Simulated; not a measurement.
# C₂HCl₂Ga: a spread of methods and bases

How do the results and run time of C₂HCl₂Ga respond when the settings are drawn wide?

Method: the settings change from run to run; program: unnamed code, Gaussian basis.

### 1 The molecule

The geometry comes from an earlier relaxation with PBE0-D4 in a triple-zeta def2 set; it is a stationary point.

SMILES `C#[C][Ga]([Cl])[Cl]`, 6 atoms, charge 0, spin multiplicity 1.

Atoms are counted from 1 here; the program's logs count them from 0.

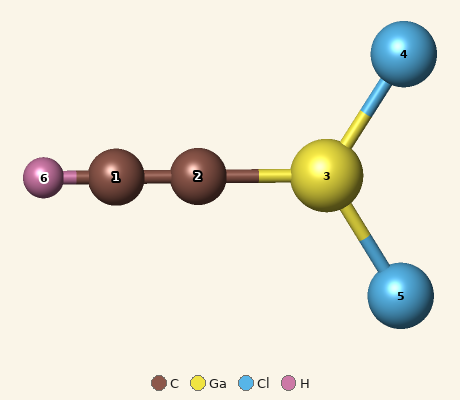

The structure; carbon brown, gallium yellow, chlorine blue, hydrogen pink; atoms are numbered from 1 in the order of the file.

### 2 B2PLYP/def2-TZVPD

Options: a grid of angular degree 23.

The input, in.yaml:

```yaml
crystal:
  periodic: [false, false, false]
  atoms:
    - {symbol: C, position_ang: [0.875116, 0.298272, 1.705372]}
    - {symbol: C, position_ang: [0.331481, 0.111424, 0.645053]}
    - {symbol: Ga, position_ang: [-0.519562, -0.177552, -1.012499]}
    - {symbol: Cl, position_ang: [-2.048784, -1.626426, -1.240753]}
    - {symbol: Cl, position_ang: [0.005394, 0.931097, -2.740224]}
    - {symbol: H, position_ang: [1.356335, 0.463185, 2.643061]}
basis:
  gaussian: {orbitals: def2-TZVPD, final_grid: {core_spheres: 8, valence_spheres: 7, degree: 23}}
hamiltonian: {xc: {name: B2PLYP}}
output: {forces: true}
```

On the command line:

```console
> dft run in.yaml --threads 4 --pin off --events-out ev --progress --plain --max-ram 10444MiB
```

Output (excerpt; [...] marks lines left out):

```text
Functional definition: B2PLYP
  name "B2PLYP"
  cite "Grimme, J. Chem. Phys. 124, 034108 (2006) doi:10.1063/1.2148954"
  cite "Becke, Phys. Rev. A 38, 3098 (1988) doi:10.1103/PhysRevA.38.3098"
  cite "Lee, Yang & Parr, Phys. Rev. B 37, 785 (1988) doi:10.1103/PhysRevB.37.785"
[...]
1419 factors; integrals over basis functions are off by at most 8.3e-4 eV
[...]
mean field -79489.87220510 eV, -2921.1989233669 hartree, gradient 4.3e-6 eV, S^2 0.000000; 0 other end points of the search recorded, 0 dependent functions left out
21 core orbitals not correlated: weight in the atoms' cores, before any rotation towards them, 1.000 or more for the frozen orbitals, at most 0.000 for the correlated occupied ones
reference -79489.87239761 eV, -2921.1989304415 hartree; 18, 18 occupied and 190, 190 virtual orbitals, 1419 factors
second order -29.62964434 eV of doubles, -0.00000000 eV of singles
[...]
Total energy: -79497.87240158 eV, -2921.4929251648 hartree
Atom 0 at     0.875116     0.298272     1.705372 Å, force     0.356530     0.120792     0.692666 eV/Å
Atom 1 at     0.331481     0.111424     0.645053 Å, force    -0.275403    -0.092854    -0.534823 eV/Å
Atom 2 at    -0.519562    -0.177552    -1.012499 Å, force     0.050736     0.016612     0.099283 eV/Å
Atom 3 at    -2.048784    -1.626426    -1.240753 Å, force    -0.133107    -0.126117    -0.020398 eV/Å
Atom 4 at     0.005394     0.931097    -2.740224 Å, force     0.045419     0.096487    -0.151698 eV/Å
Atom 5 at     1.356335     0.463185     2.643061 Å, force    -0.044174    -0.014921    -0.085031 eV/Å
Dipole moment:     0.214845     0.073211     0.418653 e Å
```

Run time: 12 s. Hardware: 4 threads of AMD EPYC 7B13, shared host; peak memory 0.78 GiB.

Largest force 0.788 eV/Å, dipole 2.29 D.

### 3 BHLYP/aug-cc-pVTZ

Set apart from the defaults: density fitting with def2-universal-jkfit, high accuracy.

in.yaml: that of step 2 with these lines changed.

```diff
@@ -10,4 +10,4 @@
 basis:
-  gaussian: {orbitals: def2-TZVPD, final_grid: {core_spheres: 8, valence_spheres: 7, degree: 23}}
-hamiltonian: {xc: {name: B2PLYP}}
-output: {forces: true}
+  gaussian: {orbitals: aug-cc-pVTZ, fitting: {mean_field: def2-universal-jkfit}}
+hamiltonian: {xc: {name: BHLYP}}
+accuracy: high
```

Same command.

Output:

```text
Functional definition: BHLYP
  name "BHLYP"
  cite "Becke, J. Chem. Phys. 98, 1372 (1993) doi:10.1063/1.464304"
  cite "Becke, Phys. Rev. A 38, 3098 (1988) doi:10.1103/PhysRevA.38.3098"
  cite "Lee, Yang & Parr, Phys. Rev. B 37, 785 (1988) doi:10.1103/PhysRevB.37.785"
  parameter a = 0.5
  exchange = (1 - a)*b88_x + a*exact_x
  correlation = lyp_c
690 factors; integrals over basis functions are off by at most 8.4e-1 eV
mean field evaluation 1: about -79511.2284 eV, gradient 4.6e1 eV
mean field evaluation 2: about -79512.0781 eV, gradient 4.1e1 eV
mean field evaluation 4: about -79515.9684 eV, gradient 1.9e0 eV
mean field evaluation 8: about -79515.9770 eV, gradient 4.3e-2 eV
mean field evaluation 16: about -79515.9770 eV, gradient 5.4e-6 eV
mean field -79515.97698245 eV, -2922.1582562402 hartree, gradient 5.7e-8 eV, S^2 0.000000; 0 other end points of the search recorded, 0 dependent functions left out
reference -79515.97701327 eV, -2922.1582573727 hartree; 39, 39 occupied and 235, 235 virtual orbitals, 690 factors
Total energy: -79515.97701327 eV, -2922.1582573727 hartree
```

Wall time 6.5 s (4 threads of AMD EPYC 7B13, shared host); peak memory 0.6 GiB.

### 4 r2SCAN0/ANO-RCC-VTZP

Set apart from the defaults: D3(BJ) with three-body dispersion.

in.yaml: that of step 3 with these lines changed.

```diff
@@ -10,4 +10,3 @@
 basis:
-  gaussian: {orbitals: aug-cc-pVTZ, fitting: {mean_field: def2-universal-jkfit}}
-hamiltonian: {xc: {name: BHLYP}}
-accuracy: high
+  gaussian: {orbitals: ANO-RCC-VTZP}
+hamiltonian: {xc: {name: r2SCAN0}, dispersion: d3bjatm}
```

Same command.

Output (excerpt; [...] marks lines left out):

```text
Functional definition: r2SCAN0
  name "r2SCAN0"
  cite "Bursch, Neugebauer, Ehlert & Grimme, J. Chem. Phys. 156, 134105 (2022) doi:10.1063/5.0086040"
  cite "Furness, Kaplan, Ning, Perdew & Sun, J. Phys. Chem. Lett. 11, 8208 (2020) doi:10.1021/acs.jpclett.0c02405"
  cite "Furness, Kaplan, Ning, Perdew & Sun, J. Phys. Chem. Lett. 11, 9248 (2020) doi:10.1021/acs.jpclett.0c03077"
  parent r2scan
[...]
1747 factors; their error is unknown
[...]
mean field -80107.58237375 eV, -2943.8993533658 hartree, gradient 3.0e-5 eV, S^2 0.000000; 0 other end points of the search recorded, 0 dependent functions left out
reference -80107.58238975 eV, -2943.8993539537 hartree; 39, 39 occupied and 146, 146 virtual orbitals, 1747 factors
Total energy: -80107.63875571 eV, -2943.9014253645 hartree
Relativity: scalar
```

Wall time 6 s (4 threads of AMD EPYC 7B13, shared host); peak memory 0.63 GiB.

### 5 wB97X/aug-cc-pVDZ

Options: coordinates scaled by 1.05, density fitting with cc-pVTZ-jkfit.

The input, in.yaml:

```yaml
crystal:
  periodic: [false, false, false]
  atoms:
    - {symbol: C, position_ang: [0.918872, 0.313186, 1.790641]}
    - {symbol: C, position_ang: [0.348055, 0.116995, 0.677306]}
    - {symbol: Ga, position_ang: [-0.545540, -0.186430, -1.063124]}
    - {symbol: Cl, position_ang: [-2.151223, -1.707747, -1.302791]}
    - {symbol: Cl, position_ang: [0.005663, 0.977652, -2.877235]}
    - {symbol: H, position_ang: [1.424152, 0.486344, 2.775214]}
basis:
  gaussian: {orbitals: aug-cc-pVDZ, fitting: {mean_field: cc-pVTZ-jkfit}}
hamiltonian: {xc: {name: wB97X}}
output: {forces: true}
```

The command is unchanged.

Output (excerpt; [...] marks lines left out):

```text
Functional definition: wB97X
  name "wB97X"
  cite "Chai & Head-Gordon, J. Chem. Phys. 128, 084106 (2008) doi:10.1063/1.2834918"
  cite "Becke, J. Chem. Phys. 107, 8554 (1997) doi:10.1063/1.475007"
[...]
  # The coefficients of nought are those of the uniform gas.
[...]
      + exact_x_lr(omega)
[...]
      + integral(e_c_pw_opposite_spin*poly(b97_u_opposite, 1, cos1, cos2, cos3, cos4))
637 factors; integrals over basis functions are off by at most 3.1e-1 eV
637 factors; integrals over basis functions are off by at most 1.5e-2 eV
[...]
mean field -79514.64109195 eV, -2922.1091631696 hartree, gradient 1.9e-5 eV, S^2 0.000000; 0 other end points of the search recorded, 0 dependent functions left out
[...]
reference -79514.64103342 eV, -2922.1091610186 hartree; 39, 39 occupied and 106, 106 virtual orbitals, 637 factors
Total energy: -79514.64103342 eV, -2922.1091610186 hartree
Atom 0 at     0.918872     0.313186     1.790641 Å, force    -1.482612    -0.511167    -2.894733 eV/Å
Atom 1 at     0.348055     0.116995     0.677306 Å, force     1.446911     0.501518     2.825781 eV/Å
Atom 2 at    -0.545540    -0.186430    -1.063124 Å, force     0.046615     0.016205     0.091191 eV/Å
Atom 3 at    -2.151223    -1.707747    -1.302791 Å, force     1.075631     1.022415     0.150205 eV/Å
Atom 4 at     0.005663     0.977652    -2.877235 Å, force    -0.376896    -0.785751     1.209662 eV/Å
Atom 5 at     1.424152     0.486344     2.775214 Å, force    -0.709649    -0.243219    -1.382105 eV/Å
Dipole moment:     0.241147     0.082151     0.469902 e Å
```

Run time: 4.2 s. Hardware: 4 threads of AMD EPYC 7B13, shared host; peak memory 0.49 GiB.

Largest force 3.292 eV/Å, dipole 2.57 D.

### 6 B3LYP5/6-31G

This run has unrestricted orbitals.

The input, in.yaml:

```yaml
crystal:
  periodic: [false, false, false]
  atoms:
    - {symbol: C, position_ang: [0.875116, 0.298272, 1.705372]}
    - {symbol: C, position_ang: [0.331481, 0.111424, 0.645053]}
    - {symbol: Ga, position_ang: [-0.519562, -0.177552, -1.012499]}
    - {symbol: Cl, position_ang: [-2.048784, -1.626426, -1.240753]}
    - {symbol: Cl, position_ang: [0.005394, 0.931097, -2.740224]}
    - {symbol: H, position_ang: [1.356335, 0.463185, 2.643061]}
basis:
  gaussian: {orbitals: 6-31G}
magnetization: {spin_polarized: true, initial_magnetization: 0}
hamiltonian: {xc: {name: B3LYP5}}
output: {forces: true}
```

Launched as before.

Output (excerpt; [...] marks lines left out):

```text
Functional definition: B3LYP5
  name "B3LYP5"
  cite "Stephens, Devlin, Chabalowski & Frisch, J. Phys. Chem. 98, 11623 (1994) doi:10.1021/j100096a001"
  cite "Becke, Phys. Rev. A 38, 3098 (1988) doi:10.1103/PhysRevA.38.3098"
  cite "Lee, Yang & Parr, Phys. Rev. B 37, 785 (1988) doi:10.1103/PhysRevB.37.785"
  cite "Vosko, Wilk & Nusair, Can. J. Phys. 58, 1200 (1980) doi:10.1139/p80-159"
[...]
822 factors; integrals over basis functions are off by at most 2.7e-4 eV
[...]
mean field -79497.17522793 eV, -2921.4673045057 hartree, gradient 1.4e-5 eV, S^2 0.000000; 0 other end points of the search recorded, 0 dependent functions left out
[...]
reference -79497.17548927 eV, -2921.4673141099 hartree; 39, 39 occupied and 36, 36 virtual orbitals, 822 factors
Total energy: -79497.17548927 eV, -2921.4673141099 hartree
Atom 0 at     0.875116     0.298272     1.705372 Å, force     0.666001     0.227026     1.296257 eV/Å
Atom 1 at     0.331481     0.111424     0.645053 Å, force    -0.746837    -0.254011    -1.454038 eV/Å
Atom 2 at    -0.519562    -0.177552    -1.012499 Å, force     0.699934     0.236342     1.364076 eV/Å
Atom 3 at    -2.048784    -1.626426    -1.240753 Å, force    -0.936485    -0.888334    -0.137159 eV/Å
Atom 4 at     0.005394     0.931097    -2.740224 Å, force     0.323635     0.680918    -1.058059 eV/Å
Atom 5 at     1.356335     0.463185     2.643061 Å, force    -0.006249    -0.001941    -0.011076 eV/Å
Dipole moment:     0.300684     0.102441     0.585925 e Å
```

Wall time 1.9 s (4 threads of AMD EPYC 7B13, shared host); peak memory 0.27 GiB.

Largest force 1.654 eV/Å, dipole 3.20 D, ⟨S²⟩ 0.000.

### 7 CAM-B3LYP/STO-3G

Set apart from the defaults: charge +1, multiplicity 2, D4 dispersion.

in.yaml: that of step 6 with these lines changed.

```diff
@@ -10,5 +10,5 @@
 basis:
-  gaussian: {orbitals: 6-31G}
-magnetization: {spin_polarized: true, initial_magnetization: 0}
-hamiltonian: {xc: {name: B3LYP5}}
-output: {forces: true}
+  gaussian: {orbitals: STO-3G}
+total_charge: 1
+magnetization: {spin_polarized: true, initial_magnetization: 1}
+hamiltonian: {xc: {name: CAM-B3LYP}, dispersion: d4}
```

Launched as before.

Output (excerpt; [...] marks lines left out):

```text
Functional definition: CAM-B3LYP
  name "CAM-B3LYP"
  cite "Yanai, Tew & Handy, Chem. Phys. Lett. 393, 51 (2004) doi:10.1016/j.cplett.2004.06.011"
  cite "Iikura, Tsuneda, Yanai & Hirao, J. Chem. Phys. 115, 3540 (2001) doi:10.1063/1.1383587"
  cite "Becke, Phys. Rev. A 38, 3098 (1988) doi:10.1103/PhysRevA.38.3098"
  cite "Lee, Yang & Parr, Phys. Rev. B 37, 785 (1988) doi:10.1103/PhysRevB.37.785"
  cite "Vosko, Wilk & Nusair, Can. J. Phys. 58, 1200 (1980) doi:10.1139/p80-159"
[...]
  # Exact exchange under (alpha + beta erf(omega r))/r, Becke's under what is left of 1/r.
[...]
522 factors; integrals over basis functions are off by at most 2.5e-5 eV
181 factors; integrals over basis functions are off by at most 1.4e-6 eV
[...]
mean field -78592.38708901 eV, -2888.2169536879 hartree, gradient 7.8e-6 eV, S^2 0.762956; 6 other end points of the search recorded, 0 dependent functions left out
reference -78592.38719096 eV, -2888.2169574345 hartree; 39, 38 occupied and 8, 9 virtual orbitals, 522 factors
Total energy: -78592.54121354 eV, -2888.2226176598 hartree
```

Run time: 4.8 s. Hardware: 4 threads of AMD EPYC 7B13, shared host.

⟨S²⟩ 0.763.

### 8 r2SCAN/def2-mTZVP

Options: unrestricted orbitals, D4 dispersion, the search for lower states set to off.

in.yaml: that of step 7 with these lines changed.

```diff
@@ -10,5 +10,6 @@
 basis:
-  gaussian: {orbitals: STO-3G}
-total_charge: 1
-magnetization: {spin_polarized: true, initial_magnetization: 1}
-hamiltonian: {xc: {name: CAM-B3LYP}, dispersion: d4}
+  gaussian: {orbitals: def2-mTZVP}
+magnetization: {spin_polarized: true, initial_magnetization: 0}
+hamiltonian: {xc: {name: r2SCAN}, dispersion: d4}
+scf: {lower_state_search: off}
+output: {forces: true}
```

Launched as before.

Output (excerpt; [...] marks lines left out):

```text
Functional definition: r2SCAN
  name "r2SCAN"
  cite "Furness, Kaplan, Ning, Perdew & Sun, J. Phys. Chem. Lett. 11, 8208 (2020) doi:10.1021/acs.jpclett.0c02405"
  cite "Furness, Kaplan, Ning, Perdew & Sun, J. Phys. Chem. Lett. 11, 9248 (2020) doi:10.1021/acs.jpclett.0c03077"
  parent r2scan
[...]
1245 factors; their error is unknown
[...]
mean field -79512.78071127 eV, -2922.0407954408 hartree, gradient 2.8e-6 eV, S^2 0.000000; 0 other end points of the search recorded, 0 dependent functions left out
[...]
reference -79512.78072402 eV, -2922.0407959092 hartree; 39, 39 occupied and 82, 82 virtual orbitals, 1245 factors
Total energy: -79512.82390563 eV, -2922.0423828042 hartree
Atom 0 at     0.875116     0.298272     1.705372 Å, force     0.215448     0.072631     0.417786 eV/Å
Atom 1 at     0.331481     0.111424     0.645053 Å, force    -0.223002    -0.074935    -0.432772 eV/Å
Atom 2 at    -0.519562    -0.177552    -1.012499 Å, force     0.079283     0.026284     0.155322 eV/Å
Atom 3 at    -2.048784    -1.626426    -1.240753 Å, force    -0.110596    -0.105148    -0.015979 eV/Å
Atom 4 at     0.005394     0.931097    -2.740224 Å, force     0.038574     0.080920    -0.125891 eV/Å
Atom 5 at     1.356335     0.463185     2.643061 Å, force     0.000293     0.000249     0.001534 eV/Å
Dipole moment:     0.229969     0.078388     0.448109 e Å
Checks for a lower state left out: stability, starts, cluster_reference, orbital_swaps, neighbouring_geometries, increment
```

Run time: 2.1 s. Hardware: 4 threads of AMD EPYC 7B13, shared host.

Largest force 0.493 eV/Å, dipole 2.45 D, ⟨S²⟩ 0.000.

### 9 HSE06/6-31G*

Set apart from the defaults: atoms shaken by 0.08 Å, relativity set to scalar, high accuracy.

The input, in.yaml:

```yaml
crystal:
  periodic: [false, false, false]
  atoms:
    - {symbol: C, position_ang: [0.808720, 0.215789, 1.769456]}
    - {symbol: C, position_ang: [0.413818, 0.111085, 0.705796]}
    - {symbol: Ga, position_ang: [-0.457996, -0.200784, -1.052914]}
    - {symbol: Cl, position_ang: [-2.083432, -1.524175, -1.261139]}
    - {symbol: Cl, position_ang: [0.065808, 0.864785, -2.808697]}
    - {symbol: H, position_ang: [1.411692, 0.481214, 2.721703]}
basis:
  gaussian: {orbitals: "6-31G*"}
hamiltonian: {xc: {name: HSE06}, pseudopotentials: {relativity: scalar}}
accuracy: high
output: {forces: true}
```

The command is unchanged.

Output (excerpt; [...] marks lines left out):

```text
Functional definition: HSE06
  name "HSE06"
  cite "Heyd, Scuseria & Ernzerhof, J. Chem. Phys. 118, 8207 (2003) doi:10.1063/1.1564060"
  cite "Krukau, Vydrov, Izmaylov & Scuseria, J. Chem. Phys. 125, 224106 (2006) doi:10.1063/1.2404663"
  cite "Heyd & Scuseria, J. Chem. Phys. 120, 7274 (2004) doi:10.1063/1.1668634"
  cite "Ernzerhof & Perdew, J. Chem. Phys. 109, 3313 (1998) doi:10.1063/1.476928"
  cite "Perdew, Burke & Ernzerhof, Phys. Rev. Lett. 77, 3865 (1996) doi:10.1103/PhysRevLett.77.3865"
  parent pbe
[...]
  # The whole range is PBE's own exchange, as in plane waves. The composition of these papers is wPBEh.
[...]
2048 factors; integrals over basis functions are off by at most 1.7e-8 eV
111 factors; integrals over basis functions are off by at most 1.5e-9 eV
[...]
mean field -79970.48078392 eV, -2938.8609628704 hartree, gradient 1.1e-8 eV, S^2 0.000000; 0 other end points of the search recorded, 0 dependent functions left out
[...]
reference -79970.48078807 eV, -2938.8609630226 hartree; 39, 39 occupied and 66, 66 virtual orbitals, 2048 factors
Total energy: -79970.48078807 eV, -2938.8609630226 hartree
Relativity: scalar
Atom 0 at     0.808720     0.215789     1.769456 Å, force     5.494219     2.012555    11.178976 eV/Å
Atom 1 at     0.413818     0.111085     0.705796 Å, force    -4.599206    -1.517114   -10.760023 eV/Å
Atom 2 at    -0.457996    -0.200784    -1.052914 Å, force     0.875410     0.535335     1.646772 eV/Å
Atom 3 at    -2.083432    -1.524175    -1.261139 Å, force    -0.138251    -0.189192     0.020842 eV/Å
Atom 4 at     0.065808     0.864785    -2.808697 Å, force     0.087856     0.002082     0.033143 eV/Å
Atom 5 at     1.411692     0.481214     2.721703 Å, force    -1.720027    -0.843665    -2.119710 eV/Å
Dipole moment:     0.246571     0.057058     0.392693 e Å
```

It took 5 s on 4 threads of AMD EPYC 7B13, shared host; peak memory 0.5 GiB.

Largest force 12.618 eV/Å, dipole 2.24 D.

### 10 PBE0/def2-mTZVP

The input, in.yaml:

```yaml
crystal:
  periodic: [false, false, false]
  atoms:
    - {symbol: C, position_ang: [0.875116, 0.298272, 1.705372]}
    - {symbol: C, position_ang: [0.331481, 0.111424, 0.645053]}
    - {symbol: Ga, position_ang: [-0.519562, -0.177552, -1.012499]}
    - {symbol: Cl, position_ang: [-2.048784, -1.626426, -1.240753]}
    - {symbol: Cl, position_ang: [0.005394, 0.931097, -2.740224]}
    - {symbol: H, position_ang: [1.356335, 0.463185, 2.643061]}
basis:
  gaussian: {orbitals: def2-mTZVP}
hamiltonian: {xc: {name: PBE0}}
output: {forces: true}
```

Same command.

Output (excerpt; [...] marks lines left out):

```text
Functional definition: PBE0
  name "PBE0"
  cite "Adamo & Barone, J. Chem. Phys. 110, 6158 (1999) doi:10.1063/1.478522"
  cite "Perdew, Burke & Ernzerhof, Phys. Rev. Lett. 77, 3865 (1996) doi:10.1103/PhysRevLett.77.3865"
  parent pbe
[...]
1086 factors; integrals over basis functions are off by at most 8.0e-4 eV
[...]
mean field -79498.23089951 eV, -2921.5060997208 hartree, gradient 5.7e-5 eV, S^2 0.000000; 0 other end points of the search recorded, 0 dependent functions left out
[...]
reference -79498.23092926 eV, -2921.5061008139 hartree; 39, 39 occupied and 82, 82 virtual orbitals, 1086 factors
Total energy: -79498.23092926 eV, -2921.5061008139 hartree
Atom 0 at     0.875116     0.298272     1.705372 Å, force     0.048973     0.015117     0.092805 eV/Å
Atom 1 at     0.331481     0.111424     0.645053 Å, force    -0.010628    -0.001895    -0.018405 eV/Å
Atom 2 at    -0.519562    -0.177552    -1.012499 Å, force     0.042870     0.013946     0.084053 eV/Å
Atom 3 at    -2.048784    -1.626426    -1.240753 Å, force    -0.130381    -0.123398    -0.020408 eV/Å
Atom 4 at     0.005394     0.931097    -2.740224 Å, force     0.044193     0.094285    -0.148822 eV/Å
Atom 5 at     1.356335     0.463185     2.643061 Å, force     0.004973     0.001946     0.010778 eV/Å
Dipole moment:     0.228411     0.077847     0.445082 e Å
```

Wall time 1.8 s (4 threads of AMD EPYC 7B13, shared host); peak memory 0.29 GiB.

Largest force 0.182 eV/Å, dipole 2.43 D.

### 11 The runs in one table

```tsv
level	charge	multiplicity	geometry	functions	energy (eV)	time
B2PLYP/def2-TZVPD	0	1	relaxed	229	-79497.872	12 s
BHLYP/aug-cc-pVTZ	0	1	relaxed	274	-79515.977	6.5 s
r2SCAN0/ANO-RCC-VTZP	0	1	relaxed	185	-80107.639	6 s
wB97X/aug-cc-pVDZ	0	1	scaled	145	-79514.641	4.2 s
B3LYP5/6-31G	0	1	relaxed	75	-79497.175	1.9 s
CAM-B3LYP/STO-3G	1	2	relaxed	47	-78592.541	4.8 s
r2SCAN/def2-mTZVP	0	1	relaxed	121	-79512.824	2.1 s
HSE06/6-31G*	0	1	shaken	105	-79970.481	5 s
PBE0/def2-mTZVP	0	1	relaxed	121	-79498.231	1.8 s
```

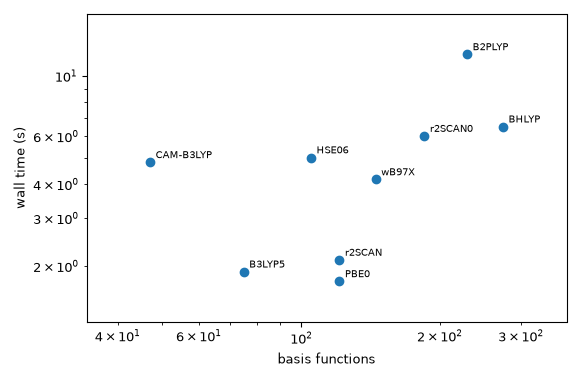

Wall time against the number of basis functions (shared host).

### 12 Results

```
                                         quantity                    value
                                             runs                        9
                                         quickest   PBE0/def2-mTZVP, 1.8 s
                                          slowest  B2PLYP/def2-TZVPD, 12 s
spread of total energies, same state and geometry                 610.5 eV
                  dipole, same state and geometry           2.29 to 3.20 D
```

In words: B2PLYP/def2-TZVPD took 7 times as long as PBE0/def2-mTZVP. The jobs differ in tasks and options as well as level. Total energies at one charge and spin differ by 610 eV between levels, so only differences within one level mean anything. Some of these runs are scalar-relativistic and others not, which shifts the totals of all-electron atoms past neon by several eV an atom and more; core potentials, where a basis has them, take the core out of the total altogether. At the PBE0-D4/def2-TZVP geometry and in the same state, the sound runs without point charges leave forces up to 1.65 eV/Å (B3LYP5/6-31G), against 12.6 eV/Å where the atoms were moved. At that geometry and state the dipole changes by 40 % between the lowest and highest value.
